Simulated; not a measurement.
## Geometry relaxation, with input and output: LaSnRh (part 1 of 2)

System: LaSnRh (P-62m, 9 atoms in the cell).
Method: DFT r2SCAN, scalar-relativistic, plane waves, PAW, no spin polarisation.

The structure derives from a Materials Project entry. Figures and captions count atoms from 1; the log counts them from 0 in places.

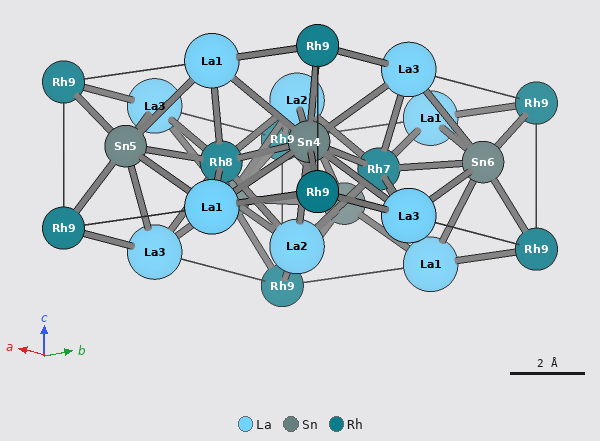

Fig. 1: The starting structure (ball-and-stick view of the cell of the calculation, seen at an oblique angle; atoms are numbered from 1 in the order of the input). Near neighbours in the crystal (not all of them lie inside the picture): La has 5 Rh at 3.10 to 3.13 Å and 6 Sn at 3.32 to 3.46 Å; Sn has 6 La at 3.32 to 3.46 Å, 4 Rh at 2.81 to 2.90 Å and 2 Sn at 3.18 Å; Rh has 6 La at 3.10 Å and 3 Sn at 2.90 Å; Rh has 3 La at 3.13 Å and 6 Sn at 2.81 Å.

## Summary

| quantity | value |
| --- | --- |
| outcome | converged |
| space group (tolerance 0.01 Å) | P-62m (189) |
| electrons treated | 126 |
| free energy | −56164.2004 eV |
| Fermi energy | 14.509 eV |
| gap on the k-point mesh | none (metallic) |
| pressure | −0.44 GPa |
| final volume | 208.22 Å³ |
| largest force (length of the vector) at the end | 0.006 eV/Å |
| final cell | a = 7.520 Å, b = 7.520 Å, c = 4.252 Å, α = 90.00°, β = 90.00°, γ = 120.00° |
| hardware | 4 threads of Arm Neoverse V2, 24 GiB of memory available, shared host |
| wall time | 2.1 min (CPU time 8.3 min) |
| peak memory | 1.4 GiB |

## Input file
```yaml
crystal:
  lattice:
    - [7.5203222354, 0.0, 0.0]
    - [-3.7601611177, 6.5127901005, 0.0]
    - [0.0, 0.0, 4.2513233622]
  atoms:
    - { symbol: La, position: [0.0, 0.583679832, 0.0] }
    - { symbol: La, position: [0.416320168, 0.416320168, 0.0] }
    - { symbol: La, position: [0.583679832, 0.0, 0.0] }
    - { symbol: Sn, position: [0.7557796316, 0.7557796316, 0.5] }
    - { symbol: Sn, position: [0.0, 0.2442203684, 0.5] }
    - { symbol: Sn, position: [0.2442203684, 0.0, 0.5] }
    - { symbol: Rh, position: [0.3333333333, 0.6666666667, 0.5] }
    - { symbol: Rh, position: [0.6666666667, 0.3333333333, 0.5] }
    - { symbol: Rh, position: [0.0, 0.0, 0.0] }
basis:
  ecutwfc: 500
  ecutrho_ratio: 4
kpoints:
  mp_grid: { grid: [6, 6, 8] }
hamiltonian:
  xc: r2scan
scf:
  occupations: { method: gaussian, width: 0.05 }
output:
  forces: true
  stress: true
  eigenvalues: true
relax:
  f_tol: 0.01
  max_steps: 40
  cell: { stress_tol: 0.1, fix: [volume] }
```

Run as:
```bash
dft run input.yaml --threads 4 --pin off --max-ram 10240MiB --backend cpu --events-out ev --progress --plain --runs-dir out
```

## The program's output
```
Engine: dft, aarch64-unknown-linux-gnu
Pseudopotentials: kind: paw
Pseudopotential: La, paw, valence charge 11, recommended cutoff 500 eV (meta_gga), La.paw
Pseudopotential: Sn, paw, valence charge 14, recommended cutoff 500 eV (meta_gga), Sn.paw
Pseudopotential: Rh, paw, valence charge 17, recommended cutoff 500 eV (meta_gga), Rh.paw
Functional definition: r2SCAN
  parameter k0 = 0.174
  parameter k1 = 0.065
  parameter a1 = 4.9479
  exchange = r2scan_x(k0 = k0, k1 = k1, a1 = a1)
  correlation = r2scan_c
Crystal: 9 atoms, lattice volume = 208.223 Å³
Basis set: ecut = 500 eV, 5265 PW (Γ), exchange–correlation on 240×240×128 points (64 copies of the dense FFT grid, shifted against one another)
Bands: 76, of which v1, the nominal top of the filled ones, is band 63 counted from 1 (62 counted from 0)
Symmetry: 12 space group operations
Space group: P-62m (ITA 189), of the structure as read, at distance tolerance 5.9e-5 Å
k-points: 35 of 288 (time reversal used)
Non-local potential: La, projectors of the file, l = 0: 3, l = 1: 2, l = 2: 2, l = 3: 3
Non-local potential: Sn, projectors of the file, l = 0: 2, l = 1: 2, l = 2: 2, l = 3: 2
Non-local potential: Rh, projectors of the file, l = 0: 3, l = 1: 2, l = 2: 2, l = 3: 1
PAW form: soft (Blöchl's): semilocal exchange-correlation on the pseudo side does not see the compensation charge
PAW frozen core: La, regenerated for the run's functional (the file was generated under x = pbe(κ = 0.804, μ = 0.2195149727645171), c = pbe(β = 0.06672455060314922))
PAW frozen core: Sn, regenerated for the run's functional (the file was generated under x = pbe(κ = 0.804, μ = 0.2195149727645171), c = pbe(β = 0.06672455060314922))
PAW frozen core: Rh, regenerated for the run's functional (the file was generated under x = pbe(κ = 0.804, μ = 0.2195149727645171), c = pbe(β = 0.06672455060314922))
PAW one-centre angular grid: La, 974 points (default); XC on 160 Gauss nodes
PAW one-centre angular grid: Sn, 590 points (default); XC on 249 of its mesh's 2787 points in the sphere
PAW one-centre angular grid: Rh, 590 points (default); XC on 160 Gauss nodes
Initial density: superposition of atomic densities (neutral atoms: chi_scale 0, normalization atom), corrected by the library's trained network
Initial wavefunctions: pseudopotential atomic-orbital guess
Functional: x = r2scan, c = r2scan; τ floored in thin density (d = 2e-4 eV/Å³)
SCF iter   1: F=—  HF=-56164.063780 eV  |F-HF|=—  |Δ(HF+E_count)|=         —  Δρ=1.31e-2  dr2=8.82e-1  dr2_τ=5.90e-2  ethr=1.77e-3  ⟨swp⟩=8.1  Hψ=11090  notcnv=0  defer=53
preconditioner: auto → Kerker (q_TF=auto, 2.509 Å⁻¹)  [metal: Δε(μ)=0.021 eV  Ē_g=13.652 eV  σ=0.050 eV  W_gap=0.23  n_scr=56 (ndim 8)  ℏωp=25.2 eV  f_vac=0.000  D(μ)=8.22/eV (n_scr^D=68)]
SCF iter   2: F=—  HF=-56164.221438 eV  |F-HF|=—  |Δ(HF+E_count)|=   1.58e-1  Δρ=7.31e-3  dr2=1.68e-1  dr2_τ=2.49e-2  ethr=7.00e-4  ⟨swp⟩=3.5  Hψ=4127  notcnv=0  defer=224
SCF iter   3: F=—  HF=-56164.211340 eV  |F-HF|=—  |Δ(HF+E_count)|=   1.01e-2  Δρ=3.33e-3  dr2=8.61e-2  dr2_τ=1.03e-3  ethr=1.33e-4  ⟨swp⟩=3.3  Hψ=3520  notcnv=0  defer=224
SCF iter   4: F=—  HF=-56164.200092 eV  |F-HF|=—  |Δ(HF+E_count)|=   1.12e-2  Δρ=1.21e-3  dr2=4.50e-3  dr2_τ=2.50e-4  ethr=6.83e-5  ⟨swp⟩=3.9  Hψ=4530  notcnv=0  defer=224
SCF iter   5: F=—  HF=-56164.200239 eV  |F-HF|=—  |Δ(HF+E_count)|=   1.46e-4  Δρ=8.97e-4  dr2=4.54e-3  dr2_τ=2.22e-4  ethr=3.57e-6  ⟨swp⟩=2.3  Hψ=4896  notcnv=0  defer=229
SCF iter   6: F=—  HF=-56164.200004 eV  |F-HF|=—  |Δ(HF+E_count)|=   2.35e-4  Δρ=4.26e-4  dr2=7.53e-4  dr2_τ=3.48e-5  ethr=3.57e-6  ⟨swp⟩=2.0  Hψ=2828  notcnv=0  defer=229
SCF iter   7: F=—  HF=-56164.200000 eV  |F-HF|=—  |Δ(HF+E_count)|=   3.81e-6  Δρ=2.20e-4  dr2=2.11e-4  dr2_τ=8.29e-6  ethr=5.98e-7  ⟨swp⟩=2.0  Hψ=3264  notcnv=0  defer=229
SCF iter   8: F=—  HF=-56164.199979 eV  |F-HF|=—  |Δ(HF+E_count)|=   2.07e-5  Δρ=7.71e-5  dr2=2.48e-5  dr2_τ=2.32e-7  ethr=1.68e-7  ⟨swp⟩=1.9  Hψ=2954  notcnv=0  defer=229
SCF iter   9: F=—  HF=-56164.200276 eV  |F-HF|=—  |Δ(HF+E_count)|=   2.97e-4  Δρ=1.22e-5  dr2=7.48e-7  dr2_τ=1.24e-8  ethr=1.97e-8  ⟨swp⟩=2.0  Hψ=3801  notcnv=0  defer=229
SCF iter  10: F=-56164.200276 eV  HF=-56164.200276 eV  |F-HF|=9.79e-9  |Δ(HF+E_count)|=   5.08e-9  Δρ=2.85e-6  dr2=3.11e-8  dr2_τ=1.01e-9  ethr=7.94e-11  ⟨swp⟩=17.7  Hψ=17492  notcnv=0
SCF 1 converged in 10 iterations: F = -56164.200276 eV  dr2 = 3.11e-8
  greatest PAW one-centre occupation: 1.000 electrons in one spin orbital (limit 2), on the Rh atom at site 8 (counted from 0), in its partial waves of l = 1
relax step   1: F+E_penalty+E_count = -56164.20027611 eV  Δ(F+E_penalty+E_count) = +0.000e0 eV  max|allowed force component| = 2.024e-2 eV/Å  Δτ_max = 0.0000 Å  P = -0.429 GPa  Ω = 208.223 Å³  fix = [volume]  reactions: volume -0.429 GPa  (10 SCF iters, dr2 threshold 1.00e-7 eV, accepted)
Initial density: handed on by an earlier stage of this run
Initial wavefunctions: those handed on with the density
iter 1 solved again at ethr=1.48e-6 eV; its pass at ethr=3.10e-3 eV (dr2=1.87e-3 eV) is discarded
SCF iter   1: F=—  HF=-56164.198178 eV  |F-HF|=—  |Δ(HF+E_count)|=         —  Δρ=5.19e-4  dr2=1.91e-3  dr2_τ=7.47e-4  ethr=1.48e-6  ⟨swp⟩=2.0  Hψ=9929  notcnv=0
preconditioner: auto → Kerker (q_TF=auto, 2.509 Å⁻¹)  [metal: Δε(μ)=0.010 eV  Ē_g=13.375 eV  σ=0.050 eV  W_gap=0.11  n_scr=56 (ndim 8)  ℏωp=25.2 eV  f_vac=0.000  D(μ)=8.78/eV (n_scr^D=68)]
SCF iter   2: F=—  HF=-56164.200086 eV  |F-HF|=—  |Δ(HF+E_count)|=   1.91e-3  Δρ=3.17e-4  dr2=3.50e-4  dr2_τ=3.46e-5  ethr=1.48e-6  ⟨swp⟩=2.0  Hψ=4440  notcnv=0
SCF iter   3: F=—  HF=-56164.200051 eV  |F-HF|=—  |Δ(HF+E_count)|=   3.50e-5  Δρ=1.73e-4  dr2=2.72e-4  dr2_τ=7.01e-6  ethr=2.78e-7  ⟨swp⟩=2.0  Hψ=3260  notcnv=0
SCF iter   4: F=—  HF=-56164.200024 eV  |F-HF|=—  |Δ(HF+E_count)|=   2.69e-5  Δρ=4.64e-5  dr2=9.99e-6  dr2_τ=3.11e-7  ethr=2.16e-7  ⟨swp⟩=2.0  Hψ=3203  notcnv=0
SCF iter   5: F=—  HF=-56164.200324 eV  |F-HF|=—  |Δ(HF+E_count)|=   3.01e-4  Δρ=3.15e-5  dr2=2.07e-6  dr2_τ=1.58e-7  ethr=7.93e-9  ⟨swp⟩=2.0  Hψ=3859  notcnv=0
SCF iter   6: F=—  HF=-56164.200325 eV  |F-HF|=—  |Δ(HF+E_count)|=   8.65e-7  Δρ=2.28e-5  dr2=1.46e-6  dr2_τ=1.39e-7  ethr=1.64e-9  ⟨swp⟩=2.0  Hψ=4205  notcnv=0
SCF iter   7: F=—  HF=-56164.200325 eV  |F-HF|=—  |Δ(HF+E_count)|=   2.21e-8  Δρ=4.94e-6  dr2=7.82e-8  dr2_τ=2.03e-9  ethr=1.16e-9  ⟨swp⟩=2.0  Hψ=3396  notcnv=0
SCF iter   8: F=-56164.200325 eV  HF=-56164.200325 eV  |F-HF|=2.88e-9  |Δ(HF+E_count)|=   3.80e-8  Δρ=1.18e-6  dr2=2.53e-9  dr2_τ=1.38e-10  ethr=2.03e-11  ⟨swp⟩=15.8  Hψ=16880  notcnv=0
SCF 2 converged in 8 iterations: F = -56164.200325 eV  dr2 = 2.53e-9
relax step   2: F+E_penalty+E_count = -56164.20032531 eV  Δ(F+E_penalty+E_count) = -4.920e-5 eV  max|allowed force component| = 1.794e-2 eV/Å  Δτ_max = 0.0075 Å  P = -0.453 GPa  Ω = 208.223 Å³  energy of the carried Pulay correction = +1.323e-16 eV  fix = [volume]  reactions: volume -0.453 GPa  (8 SCF iters, dr2 threshold 2.56e-8 eV, accepted)
iter 1 solved again at ethr=2.52e-7 eV; its pass at ethr=3.10e-3 eV (dr2=3.17e-4 eV) is discarded
SCF iter   1: F=—  HF=-56164.199803 eV  |F-HF|=—  |Δ(HF+E_count)|=         —  Δρ=2.10e-4  dr2=3.17e-4  dr2_τ=1.34e-4  ethr=2.52e-7  ⟨swp⟩=2.0  Hψ=9972  notcnv=0
preconditioner: auto → Kerker (q_TF=auto, 2.509 Å⁻¹)  [metal: Δε(μ)=0.017 eV  Ē_g=13.379 eV  σ=0.050 eV  W_gap=0.19  n_scr=56 (ndim 8)  ℏωp=25.2 eV  f_vac=0.000  D(μ)=8.80/eV (n_scr^D=68)]
SCF iter   2: F=—  HF=-56164.200116 eV  |F-HF|=—  |Δ(HF+E_count)|=   3.13e-4  Δρ=1.20e-4  dr2=5.56e-5  dr2_τ=4.64e-6  ethr=2.52e-7  ⟨swp⟩=2.0  Hψ=4441  notcnv=0
SCF iter   3: F=—  HF=-56164.200114 eV  |F-HF|=—  |Δ(HF+E_count)|=   2.24e-6  Δρ=7.05e-5  dr2=4.44e-5  dr2_τ=1.53e-6  ethr=4.41e-8  ⟨swp⟩=2.0  Hψ=3271  notcnv=0
SCF iter   4: F=—  HF=-56164.200117 eV  |F-HF|=—  |Δ(HF+E_count)|=   3.01e-6  Δρ=2.14e-5  dr2=2.05e-6  dr2_τ=6.35e-8  ethr=3.52e-8  ⟨swp⟩=2.0  Hψ=3029  notcnv=0
SCF iter   5: F=—  HF=-56164.200412 eV  |F-HF|=—  |Δ(HF+E_count)|=   2.96e-4  Δρ=1.41e-5  dr2=4.37e-7  dr2_τ=3.95e-8  ethr=1.62e-9  ⟨swp⟩=2.0  Hψ=4278  notcnv=0
SCF iter   6: F=—  HF=-56164.200412 eV  |F-HF|=—  |Δ(HF+E_count)|=   1.10e-7  Δρ=8.20e-6  dr2=1.61e-7  dr2_τ=1.72e-8  ethr=3.46e-10  ⟨swp⟩=2.0  Hψ=4157  notcnv=0
SCF iter   7: F=-56164.200412 eV  HF=-56164.200412 eV  |F-HF|=4.53e-9  |Δ(HF+E_count)|=   2.43e-8  Δρ=2.11e-6  dr2=1.22e-8  dr2_τ=2.90e-10  ethr=1.60e-11  ⟨swp⟩=11.6  Hψ=16011  notcnv=0
SCF 3 converged in 7 iterations: F = -56164.200412 eV  dr2 = 1.22e-8
relax step   3: F+E_penalty+E_count = -56164.20041237 eV  Δ(F+E_penalty+E_count) = -8.706e-5 eV  max|allowed force component| = 5.629e-3 eV/Å  Δτ_max = 0.0029 Å  P = -0.439 GPa  Ω = 208.223 Å³  energy of the carried Pulay correction = +1.202e-17 eV  fix = [volume]  reactions: volume -0.439 GPa  (7 SCF iters, dr2 threshold 2.01e-8 eV, accepted)
Initial wavefunctions: pseudopotential atomic-orbital guess (no wavefunctions were taken with the density)
iter 1 solved again at ethr=4.21e-7 eV; its pass at ethr=3.10e-3 eV (dr2=5.31e-4 eV) is discarded
SCF iter   1: F=—  HF=-56164.200093 eV  |F-HF|=—  |Δ(HF+E_count)|=         —  Δρ=2.93e-5  dr2=4.56e-8  dr2_τ=1.56e-9  ethr=4.21e-7  ⟨swp⟩=4.1  Hψ=19118  notcnv=0
eigensolver tolerance schedule: the retry pair's looser diagonalisation over-reported the residual by 11648.65 of it (diagonalisation noise at an unbounded share of the residual, at the tolerance the schedule requests for it); recorded, not acted on — ethr = c·dr2/N_el stays at c = 1.0e-1
preconditioner: auto → Kerker (q_TF=auto, 2.509 Å⁻¹)  [metal: Δε(μ)=0.016 eV  Ē_g=13.377 eV  σ=0.050 eV  W_gap=0.18  n_scr=56 (ndim 8)  ℏωp=25.2 eV  f_vac=0.000  D(μ)=8.79/eV (n_scr^D=68)]
SCF iter   2: F=—  HF=-56164.200408 eV  |F-HF|=—  |Δ(HF+E_count)|=   3.16e-4  Δρ=1.49e-5  dr2=1.56e-8  dr2_τ=1.79e-7  ethr=3.62e-11  ⟨swp⟩=3.8  Hψ=6998  notcnv=0
SCF iter   3: F=—  HF=-56164.200415 eV  |F-HF|=—  |Δ(HF+E_count)|=   6.43e-6  Δρ=2.34e-6  dr2=7.01e-9  dr2_τ=3.56e-9  ethr=1.24e-11  ⟨swp⟩=2.0  Hψ=4277  notcnv=0
SCF iter   4: F=—  HF=-56164.200415 eV  |F-HF|=—  |Δ(HF+E_count)|=   8.91e-8  Δρ=8.73e-7  dr2=2.03e-9  dr2_τ=4.26e-10  ethr=5.56e-12  ⟨swp⟩=2.0  Hψ=3491  notcnv=0
SCF iter   5: F=—  HF=-56164.200415 eV  |F-HF|=—  |Δ(HF+E_count)|=   3.78e-9  Δρ=5.14e-7  dr2=5.18e-10  dr2_τ=1.26e-10  ethr=1.61e-12  ⟨swp⟩=1.1  Hψ=2664  notcnv=0
SCF iter   6: F=-56164.200415 eV  HF=-56164.200415 eV  |F-HF|=2.18e-11  |Δ(HF+E_count)|=   4.51e-9  Δρ=1.40e-7  dr2=3.78e-11  dr2_τ=9.27e-12  ethr=1.00e-12  ⟨swp⟩=10.2  Hψ=11859  notcnv=0
SCF 4 converged in 6 iterations: F = -56164.200415 eV  dr2 = 3.78e-11
relax step   4: F+E_penalty+E_count = -56164.20041468 eV  Δ(F+E_penalty+E_count) = -2.306e-6 eV  max|allowed force component| = 5.607e-3 eV/Å  Δτ_max = 0.0000 Å  P = -0.439 GPa  Ω = 208.223 Å³  fix = [volume]  reactions: volume -0.439 GPa  stress off target by 2.38e-3 GPa on what of the cell is left free  SCF on the basis re-selected at this cell (its energy is not comparable with the rows above)  (6 SCF iters)
```

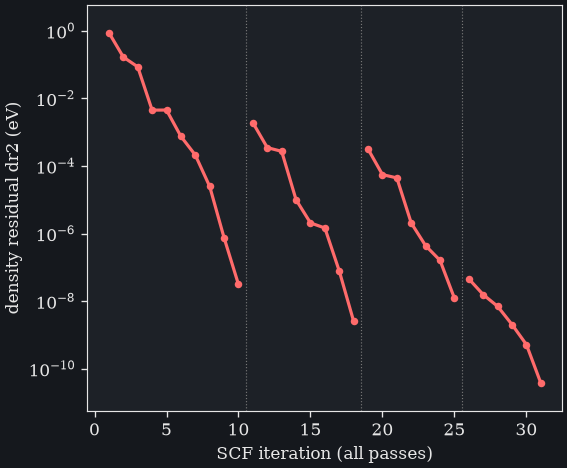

Fig. 2: Convergence of the self-consistent field: density residual dr2 against the SCF iteration. The dotted lines part the SCF passes of the relaxation: geometry steps, rejected trials and re-solves on a re-selected basis. The passes take 10, 8, 7 and 6 iterations.

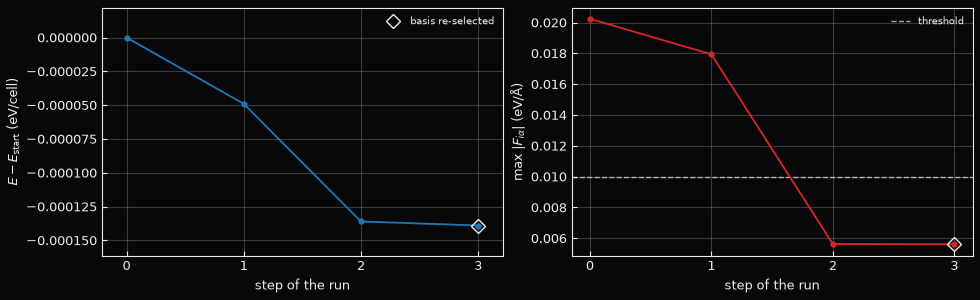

Fig. 3: Progress of the relaxation, step by step (the first geometry is step 0 here and step 1 in the log). The largest moves, 0.005 Å, are those of La1, La2 and La3. By element the largest moves are La 0.005 Å, Sn 0.002 Å. Rh stays in place. The cell doesn't change. Among the contacts that change: La1–Rh9 3.131 → 3.135 Å, Sn4–Sn5 3.181 → 3.177 Å. The space group stays P-62m (No. 189). Over 2 geometry steps the energy falls by 0.1 meV per cell of the calculation. The largest force component goes from 0.02 to 0.0056 eV/Å. Pressure: −0.43 GPa at the start and −0.44 GPa at the end. A last SCF at the same geometry on a re-selected plane-wave basis shifts the energy by next to nothing (0.0 meV per cell of the calculation). (Atoms are counted from 1 in the order of the input.)
